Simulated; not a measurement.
# Single-point calculation of EuAgSeF

EuAgSeF (P4/nmm, 8 atoms in the cell), computed with DFT, revPBE, plane waves, PAW, Ueff = 6 eV on Eu f, spin-polarised.

The structure derives from an entry of the Crystallography Open Database.

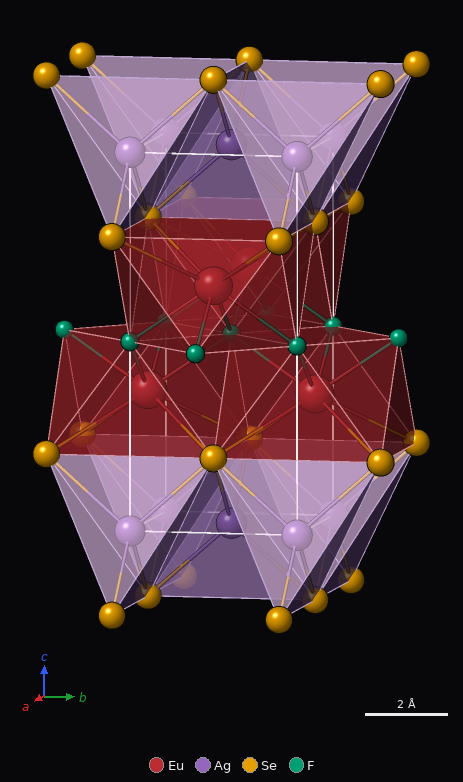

Figure 1. The input geometry (polyhedral view of the cell of the calculation, seen slightly off an axis; polyhedra are completed across the faces of the cell). An atom can appear more than once, as a periodic image.

Results in brief

```json
{"quantity": "outcome", "value": "converged"}
{"quantity": "space group (tolerance 0.01 Å)", "value": "P4/nmm (129)"}
{"quantity": "electrons treated", "value": "118"}
{"quantity": "free energy", "value": "−45316.6058 eV"}
{"quantity": "Fermi energy", "value": "11.338 eV"}
{"quantity": "gap on the k-point mesh", "value": "0.86 eV"}
{"quantity": "net moment of the cell", "value": "14.00 μB"}
{"quantity": "integrated absolute moment", "value": "14.21 μB"}
{"quantity": "pressure", "value": "2.25 GPa"}
{"quantity": "largest force (length of the vector)", "value": "0.372 eV/Å"}
{"quantity": "hardware", "value": "8 threads of Intel Xeon @ 2.50GHz (Skylake/Cascade Lake), 32 GiB of memory available, shared host"}
{"quantity": "wall time", "value": "2.5 s (CPU time 15 s)"}
{"quantity": "peak memory", "value": "0.76 GiB"}
```

Remarks

Settings chosen away from the usual ones: hamiltonian.xc set to revpbe (from pbe); kpoints.mp_grid.grid set to [2, 2, 1] (from [6, 6, 4]); basis.ecutwfc removed. These settings are looser than, or depart from, a standard set-up, so the numbers are not reference values for this system. So coarse a mesh can miss the band edges, so the true gap of this method can be much smaller, or zero. DFT+U on an f shell has many self-consistent states, and spin–orbit coupling is left out here.

Input file
```yaml
crystal:
  lattice:
    - [4.1917786021, 0.0, 0.0]
    - [0.0, 4.1917786021, 0.0]
    - [0.0, 0.0, 9.3524385778]
  atoms:
    - { symbol: Eu, position: [0.5, 0.0, 0.3467368092], spin: 7.43 }
    - { symbol: Eu, position: [0.0, 0.5, 0.6532631908], spin: 7.43 }
    - { symbol: Ag, position: [0.0, 0.0, 0.0] }
    - { symbol: Ag, position: [0.5, 0.5, 0.0] }
    - { symbol: Se, position: [0.0, 0.5, 0.1973199561] }
    - { symbol: Se, position: [0.5, 0.0, 0.8026800439] }
    - { symbol: F, position: [0.0, 0.0, 0.5] }
    - { symbol: F, position: [0.5, 0.5, 0.5] }
kpoints:
  mp_grid: { grid: [2, 2, 1] }
hamiltonian:
  xc: revpbe
  hubbard: { sites: [{ species: Eu, l: f, u_eff: 6.0 }] }
scf:
  occupations: { method: gaussian, width: 0.02 }
  lower_state_search: "off"
output:
  forces: true
  eigenvalues: true
  stress: true
magnetization:
  spin_polarized: true
```

Command:
```bash
dft run input.yaml --threads 8 --pin off --max-ram 14336MiB --backend cpu --events-out ev --progress --plain --runs-dir out
```

The program's output
```
Eu: projections on atomic orbitals take those of the free atom [Kr 4d10] 4f7 5s2 5p6 5d0 6s2, of charge +0.00 (hamiltonian.pseudopotentials.projection_atoms); the dataset's partial waves leave at most 1.0e-3 of an orbital's norm unspanned inside its sphere
Ag: projections on atomic orbitals take those of the free atom [Ar 3d10] 4s2 4p6 4d10 5s1, of charge +0.00 (hamiltonian.pseudopotentials.projection_atoms); the dataset's partial waves leave at most 1.2e-5 of an orbital's norm unspanned inside its sphere
Se: projections on atomic orbitals take those of the free atom [Ar] 3d10 4s2 4p4, of charge +0.00 (hamiltonian.pseudopotentials.projection_atoms); the dataset's partial waves leave at most 2.3e-6 of an orbital's norm unspanned inside its sphere
F: projections on atomic orbitals take those of the free atom [He] 2s2 2p5, of charge +0.00 (hamiltonian.pseudopotentials.projection_atoms); the dataset's partial waves leave at most 1.6e-8 of an orbital's norm unspanned inside its sphere
Engine: dft, x86_64-unknown-linux-gnu
Pseudopotentials: kind: paw
Pseudopotential: Eu, paw, valence charge 17, recommended cutoff 420 eV (normal), Eu.paw
Pseudopotential: Ag, paw, valence charge 19, recommended cutoff 420 eV (normal), Ag.paw
Pseudopotential: Se, paw, valence charge 16, recommended cutoff 420 eV (normal), Se.paw
Pseudopotential: F, paw, valence charge 7, recommended cutoff 420 eV (normal), F.paw
Functional definition: revPBE
  parameter kappa = 1.245
  parameter beta = 0.06672455060314922
  exchange = pbe_x(kappa = kappa, mu = beta*pi^2/3)
  correlation = pbe_c(beta = beta)
Crystal: 8 atoms, lattice volume = 164.332 Å³
Basis set: ecut = 420 eV, 3147 PW (Γ), exchange–correlation on 60×60×128 points (8 copies of the dense FFT grid, shifted against one another)
Bands: 80, of which v1, the nominal top of the filled ones, is band 59 counted from 1 (58 counted from 0)
Symmetry: 16 space group operations
Space group: P4/nmm (ITA 129), of the structure as read, at distance tolerance 5.5e-5 Å
Magnetic group: BNS 129.411 (UNI 1071), of the structure as read, at distance tolerance 5.5e-5 Å
k-points: 3 of 4
Non-local potential: Eu, projectors of the file, l = 0: 3, l = 1: 2, l = 2: 2, l = 3: 3
Non-local potential: Ag, projectors of the file, l = 0: 3, l = 1: 2, l = 2: 2, l = 3: 1
Non-local potential: Se, projectors of the file, l = 0: 2, l = 1: 2, l = 2: 3, l = 3: 1
Non-local potential: F, projectors of the file, l = 0: 2, l = 1: 2, l = 2: 1
PAW form: soft (Blöchl's): semilocal exchange-correlation on the pseudo side does not see the compensation charge
PAW frozen core: Eu, regenerated for the run's functional, and the local potential with it (the file was generated under x = pbe(κ = 0.804, μ = 0.2195149727645171), c = pbe(β = 0.06672455060314922))
PAW frozen core: Ag, regenerated for the run's functional, and the local potential with it (the file was generated under x = pbe(κ = 0.804, μ = 0.2195149727645171), c = pbe(β = 0.06672455060314922))
PAW frozen core: Se, regenerated for the run's functional, and the local potential with it (the file was generated under x = pbe(κ = 0.804, μ = 0.2195149727645171), c = pbe(β = 0.06672455060314922))
PAW frozen core: F, regenerated for the run's functional, and the local potential with it (the file was generated under x = pbe(κ = 0.804, μ = 0.2195149727645171), c = pbe(β = 0.06672455060314922))
PAW one-centre angular grid: Eu, 590 points (default); XC on 64 Gauss nodes
PAW one-centre angular grid: Ag, 590 points (default); XC on 64 Gauss nodes
PAW one-centre angular grid: Se, 590 points (default); XC on 64 Gauss nodes
PAW one-centre angular grid: F, 110 points (default); XC on 64 Gauss nodes
Initial density: superposition of atomic densities (chi_scale 0.1, normalization cell, long waves kept whole (reshape's long-wave potential 6.19 eV rms))
Starting moments: Σ|m| = 14.86 μB on 2 of 8 sites
Initial wavefunctions: pseudopotential atomic-orbital guess
Functional: x = revpbe(κ = 1.245, μ = 0.2195149727645171), c = pbe(β = 0.06672455060314922)
SCF iter   1: F=—  HF=-45445.983851 eV  |F-HF|=—  |Δ(HF+E_count)|=         —  Δρ=3.25e-1 (↑3.25e-1 ↓3.03e-1)  dr2=1.84e3  dr2_m=4.89e1  M=15.000 μB ∫|m|=15.025 μB  β_m=1.00  ethr=3.10e-3  ⟨swp⟩=12.3  Hψ=2720  notcnv=0  defer=4
preconditioner: auto → Resta (q_TF=auto, 2.582 Å⁻¹)  ε∞=3.7  [insulator: Δε(μ)=0.118 eV  Ē_g=15.645 eV  σ=0.020 eV  W_gap=1.00  n_scr=54 (ndim 8)  ℏωp=25.6 eV  f_vac=0.000  D(μ)=0.01/eV (n_scr^D=0)  ε∞_Penn≈3.7]
spin=Collinear: Resta preconditioning applied to the charge; magnetization (m = ρ↑ − ρ↓) channel mixes plain (no charge-response kernel on spin).
SCF iter   2: F=—  HF=-45318.744359 eV  |F-HF|=—  |Δ(HF+E_count)|=    1.27e2  Δρ=1.24e-1 (↑1.24e-1 ↓1.15e-1)  dr2=5.64e1  dr2_m=1.61e0  M=14.000 μB ∫|m|=14.394 μB  β_m=1.00  ethr=3.10e-3  ⟨swp⟩=11.7  Hψ=3158  notcnv=0  defer=65
SCF iter   3: F=—  HF=-45311.303587 eV  |F-HF|=—  |Δ(HF+E_count)|=    7.44e0  Δρ=6.18e-2 (↑6.18e-2 ↓5.81e-2)  dr2=1.80e1  dr2_m=1.55e-1  M=14.000 μB ∫|m|=14.250 μB  β_m=1.00  ethr=3.10e-3  ⟨swp⟩=9.5  Hψ=1925  notcnv=0  defer=68
SCF iter   4: F=—  HF=-45311.240738 eV  |F-HF|=—  |Δ(HF+E_count)|=   6.28e-2  Δρ=1.98e-2 (↑1.98e-2 ↓1.84e-2)  dr2=9.09e-1  dr2_m=1.53e-2  M=14.000 μB ∫|m|=14.210 μB  β_m=0.30  ethr=3.10e-3  ⟨swp⟩=7.2  Hψ=1463  notcnv=0  defer=62
Mixer restart at iter 4: flushing history
spin-set hold released at iteration 4 (site moments contracting): the magnetisation degrees of freedom join the quasi-Newton model from the next iteration; the mixer history was flushed
SCF iter   5: F=—  HF=-45313.945322 eV  |F-HF|=—  |Δ(HF+E_count)|=    2.70e0  Δρ=1.11e-2 (↑1.11e-2 ↓1.09e-2)  dr2=3.87e-1  dr2_m=1.45e-2  M=14.000 μB ∫|m|=14.205 μB  β_m=0.62  ethr=7.70e-4  ⟨swp⟩=3.2  Hψ=838  notcnv=0  defer=62
SCF iter   6: F=—  HF=-45316.594189 eV  |F-HF|=—  |Δ(HF+E_count)|=    2.65e0  Δρ=8.02e-3 (↑8.02e-3 ↓6.29e-3)  dr2=1.27e-1  dr2_m=1.95e-2  M=14.000 μB ∫|m|=14.194 μB  β_m=0.56  ethr=3.28e-4  ⟨swp⟩=5.3  Hψ=953  notcnv=0  defer=61
SCF iter   7: F=—  HF=-45316.588687 eV  |F-HF|=—  |Δ(HF+E_count)|=   5.50e-3  Δρ=2.06e-3 (↑2.06e-3 ↓1.86e-3)  dr2=1.16e-2  dr2_m=3.42e-3  M=14.000 μB ∫|m|=14.202 μB  β_m=0.78  ethr=1.07e-4  ⟨swp⟩=4.2  Hψ=898  notcnv=0  defer=61
SCF iter   8: F=—  HF=-45316.604295 eV  |F-HF|=—  |Δ(HF+E_count)|=   1.56e-2  Δρ=6.82e-4 (↑6.82e-4 ↓4.14e-4)  dr2=1.61e-3  dr2_m=1.81e-4  M=14.000 μB ∫|m|=14.206 μB  β_m=0.76  ethr=9.82e-6  ⟨swp⟩=4.2  Hψ=908  notcnv=0  defer=61
SCF iter   9: F=—  HF=-45316.605549 eV  |F-HF|=—  |Δ(HF+E_count)|=   1.25e-3  Δρ=3.68e-4 (↑3.68e-4 ↓1.93e-4)  dr2=3.40e-4  dr2_m=3.25e-5  M=14.000 μB ∫|m|=14.210 μB  β_m=0.71  ethr=1.37e-6  ⟨swp⟩=3.5  Hψ=804  notcnv=0  defer=61
SCF iter  10: F=—  HF=-45316.605724 eV  |F-HF|=—  |Δ(HF+E_count)|=   1.75e-4  Δρ=8.10e-5 (↑8.10e-5 ↓6.88e-5)  dr2=4.15e-5  dr2_m=1.48e-6  M=14.000 μB ∫|m|=14.210 μB  β_m=0.85  ethr=2.88e-7  ⟨swp⟩=2.2  Hψ=746  notcnv=0  defer=61
SCF iter  11: F=—  HF=-45316.605815 eV  |F-HF|=—  |Δ(HF+E_count)|=   9.14e-5  Δρ=3.85e-5 (↑3.85e-5 ↓3.59e-5)  dr2=1.25e-5  dr2_m=1.20e-7  M=14.000 μB ∫|m|=14.210 μB  β_m=0.73  ethr=3.52e-8  ⟨swp⟩=2.0  Hψ=776  notcnv=0  defer=61
SCF iter  12: F=—  HF=-45316.605820 eV  |F-HF|=—  |Δ(HF+E_count)|=   4.74e-6  Δρ=1.13e-5 (↑1.13e-5 ↓9.12e-6)  dr2=6.67e-7  dr2_m=1.82e-8  M=14.000 μB ∫|m|=14.211 μB  β_m=0.87  ethr=1.06e-8  ⟨swp⟩=2.0  Hψ=737  notcnv=0  defer=61
SCF iter  13: F=—  HF=-45316.605821 eV  |F-HF|=—  |Δ(HF+E_count)|=   8.11e-7  Δρ=5.09e-6 (↑5.09e-6 ↓3.82e-6)  dr2=1.29e-7  dr2_m=5.39e-9  M=14.000 μB ∫|m|=14.211 μB  β_m=0.91  ethr=8.47e-11  ⟨swp⟩=17.2  Hψ=3588  notcnv=0
SCF iter  14: F=-45316.605821 eV  HF=-45316.605821 eV  |F-HF|=1.25e-9  |Δ(HF+E_count)|=   1.11e-7  Δρ=1.23e-6 (↑1.18e-6 ↓1.23e-6)  dr2=1.00e-8  dr2_m=6.56e-11  M=14.000 μB ∫|m|=14.211 μB  ethr=8.47e-11  ⟨swp⟩=5.2  Hψ=1810  notcnv=0
SCF 1 converged in 14 iterations: F = -45316.605821 eV  dr2 = 1.00e-8
  greatest PAW one-centre occupation: 1.000 electrons in one spin orbital (limit 2), on the Se atom at site 5 (counted from 0), in its partial waves of l = 2
```

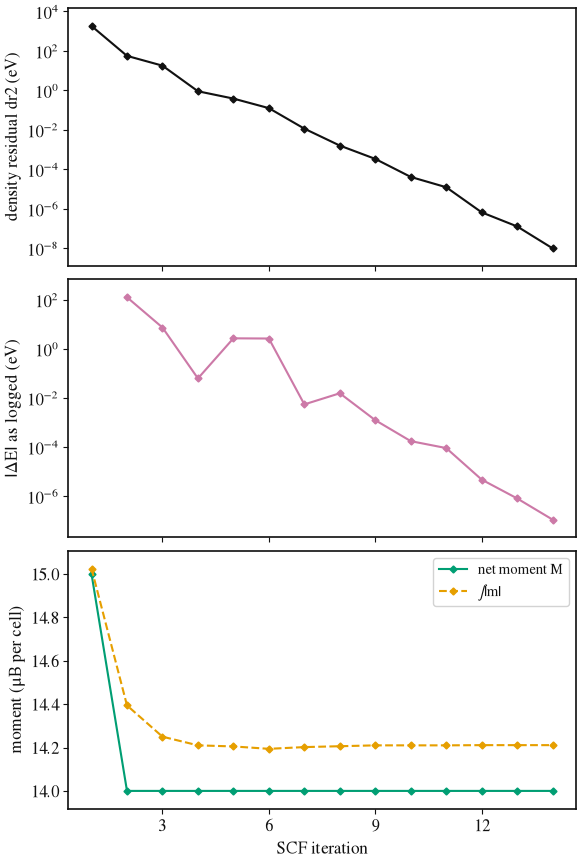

Figure 2. Convergence of the self-consistent field: density residual dr2, size of the energy change and magnetic moment against the SCF iteration. The residual falls at every step. The net moment goes from 15.0 to 14.0 μB per cell.

```
SCF converged after 14 iterations
Magnetization: 14.0000 μB (66.0000 up, 52.0000 down)
Absolute magnetization: 14.2075 μB (∫|ρ↑−ρ↓|, with the PAW one-centre terms)
Spin contamination: 0.0143 ħ² per cell (⟨S²⟩ above its minimum at these occupations)
Per-site moments (μB) at R_I (Å): [(6.773746995893563, 1.0474042964905863), (6.773746995893567, 1.047404296490586), (-0.004348254524123123, 1.1519269974783148), (-0.004348254524123197, 1.1519269974783148), (-0.02327279018523803, 1.151926997478315), (-0.023272790185238996, 1.1519269974783148), (-0.010892371285105533, 1.047404296490586), (-0.010892371285105564, 1.047404296490586)]
Free energy (F): -45316.605821 eV
Harris-Foulkes:  -45316.605821 eV  (|F-HF|=1.25e-9)
Internal energy: -45316.605821 eV  (E = F + TS)
E sigma→0 (E₀):  -45316.605821 eV
Fermi energy:    11.338157 eV
--- Per-component energies (eV) ---
  E_band       = -1344.146539
  E_kinetic    = 2406.939118
  E_local      = -15540.537190  (includes V_loc(G=0)·N_el)
  E_nonlocal   = 79.095482
  E_hartree    = 7001.086042
  E_xc         = -1093.309976
  E_vxc        = -1275.252482  (∫ρ·V_xc dr)
  E_hubbard    = 0.178733  (on-site DFT+U / exact-exchange correction)
  E_vhub       = -41.659443  (the Hubbard potential's part of the band-sum identity)
  E_paw        = -24853.357393  (= ΣΔE_a)
  E_vpaw       = -974.909953  (= ΣTr[D̂ρ^β])
  E_aug_tail   = 0.003623  (compensation charges beyond the density's cutoff)
  E_ewald      = -13315.934756
  E_core_change = -0.769504  (= ΣΔE_core)
  E_smearing   = -0.000000  (= −TS)
  E_closure    = -0.000000  (closes the sum)
  Σ components = -45316.605821   (vs F -45316.605821, Δ=0.00e0)
--- Forces (eV/Å), atoms counted from 1 ---
  atom   1  Eu    -0.00000000     0.00000000    -0.37214743
  atom   2  Eu    -0.00000000     0.00000000     0.37214743
  atom   3  Ag    -0.00000000     0.00000000     0.00000000
  atom   4  Ag    -0.00000000    -0.00000000    -0.00000000
  atom   5  Se     0.00000000    -0.00000000     0.34664721
  atom   6  Se     0.00000000     0.00000000    -0.34664721
  atom   7  F      0.00000000     0.00000000    -0.00000000
  atom   8  F      0.00000000     0.00000000     0.00000000
  max |Σ_I F_I| component: 4.16e-17 eV/Å
--- Stress (GPa, compression-positive) ---
        2.742037       0.000000       0.000000
        0.000000       2.742037       0.000000
        0.000000       0.000000       1.271280
  P = ⅓ Tr σ = 2.2518 GPa (22.518 kbar)
--- Band table (eV; the first three rows and the last of 6) ---
  k-point 0 ↑: bands = ["-80.1818", "-80.1739", "-43.7161", "-43.7161", "-43.6793", "-43.6683", "-43.6579", "-43.6579", "-35.8950", "-35.8950", "-35.8726", "-35.8726", "-35.8726", "-35.8726", "-35.7999", "-35.7998", "-35.7998", "-35.7998", "-28.7711", "-28.7537", "-12.8574", "-12.4768", "-7.6421", "-7.6370", "-7.6370", "-7.5565", "-7.5565", "-7.4607", "-1.4963", "-1.2704", "5.2210", "5.3623", "5.3623", "5.6445", "5.7332", "6.1227", "6.2229", "6.2348", "6.2348", "6.4636", "6.4636", "7.5121", "7.5121", "7.6648", "7.7519", "8.1703", "8.7459", "9.2751", "9.2751", "9.5647", "9.8116", "9.8258", "9.8258", "9.8708", "9.8708", "9.8745", "9.8765", "9.8980", "9.9024", "9.9024", "9.9151", "10.0826", "10.1246", "10.1246", "10.9069", "10.9069", "11.7691", "13.7929", "13.8337", "14.5752", "15.5996", "15.7568", "15.9755", "16.1972", "16.7950", "16.7950", "16.9107", "17.2052", "17.2580", "17.2580"]
  k-point 1 ↑: bands = ["-80.1779", "-80.1779", "-43.6876", "-43.6876", "-43.6870", "-43.6870", "-43.6738", "-43.6738", "-35.8950", "-35.8950", "-35.8727", "-35.8727", "-35.8726", "-35.8726", "-35.7998", "-35.7998", "-35.7998", "-35.7998", "-28.7564", "-28.7564", "-12.7240", "-12.7240", "-7.6563", "-7.6563", "-7.5808", "-7.5808", "-7.5311", "-7.5311", "-1.1538", "-1.1538", "5.6036", "5.6036", "5.7759", "5.7759", "5.7846", "5.7846", "6.6083", "6.6083", "6.7885", "6.7885", "6.8308", "6.8308", "7.2461", "7.2461", "7.3915", "7.3915", "7.6082", "7.6082", "9.4215", "9.4215", "9.6261", "9.6261", "9.8415", "9.8415", "9.8846", "9.8846", "9.9250", "9.9250", "9.9294", "9.9294", "9.9755", "9.9755", "10.2533", "10.2533", "10.5144", "10.5144", "13.1884", "13.1884", "14.5743", "14.5743", "15.8449", "15.8449", "16.1073", "16.1073", "16.4612", "16.4612", "16.8473", "16.8473", "18.0663", "18.0663"]
  k-point 2 ↑: bands = ["-80.1779", "-80.1779", "-43.7221", "-43.7221", "-43.6738", "-43.6738", "-43.6529", "-43.6529", "-35.8950", "-35.8950", "-35.8727", "-35.8727", "-35.8726", "-35.8726", "-35.7998", "-35.7998", "-35.7997", "-35.7997", "-28.7506", "-28.7506", "-12.7701", "-12.7701", "-7.6932", "-7.6932", "-7.6810", "-7.6810", "-7.3989", "-7.3989", "-1.0860", "-1.0860", "5.1340", "5.1340", "5.9972", "5.9972", "6.0705", "6.0705", "6.3842", "6.3842", "6.7058", "6.7058", "6.8449", "6.8449", "7.2573", "7.2573", "7.8690", "7.8690", "8.3737", "8.3737", "8.8153", "8.8153", "9.3278", "9.3278", "9.7981", "9.7981", "9.8390", "9.8390", "9.8568", "9.8568", "9.9057", "9.9057", "9.9442", "9.9442", "9.9772", "9.9772", "10.0455", "10.0455", "13.6531", "13.6531", "14.8266", "14.8266", "16.3209", "16.3209", "16.5077", "16.5077", "16.9957", "16.9957", "17.3942", "17.3942", "17.8021", "17.8021"]
  k-point 2 ↓: bands = ["-80.1806", "-80.1806", "-43.7253", "-43.7253", "-43.6759", "-43.6759", "-43.6562", "-43.6562", "-35.8983", "-35.8983", "-35.8764", "-35.8764", "-35.8763", "-35.8763", "-35.8047", "-35.8047", "-35.8046", "-35.8046", "-25.5568", "-25.5568", "-12.7461", "-12.7461", "-5.3617", "-5.3617", "-5.3604", "-5.3604", "-5.0922", "-5.0922", "-1.0961", "-1.0961", "5.2695", "5.2695", "6.0929", "6.0929", "6.1164", "6.1164", "6.4542", "6.4542", "6.7225", "6.7225", "6.8647", "6.8647", "7.2636", "7.2636", "7.8655", "7.8655", "8.4612", "8.4612", "8.8913", "8.8913", "9.3659", "9.3659", "13.9327", "13.9327", "14.9238", "14.9238", "17.1702", "17.1702", "17.2116", "17.2116", "18.0616", "18.0616", "18.2499", "18.2499", "19.0471", "19.0471", "19.0484", "19.0484", "19.1388", "19.1388", "20.2596", "20.2596", "20.3575", "20.3575", "20.6220", "20.6220", "20.6407", "20.6407", "20.6550", "20.6550"]
Occupation matrices written to [file]
```
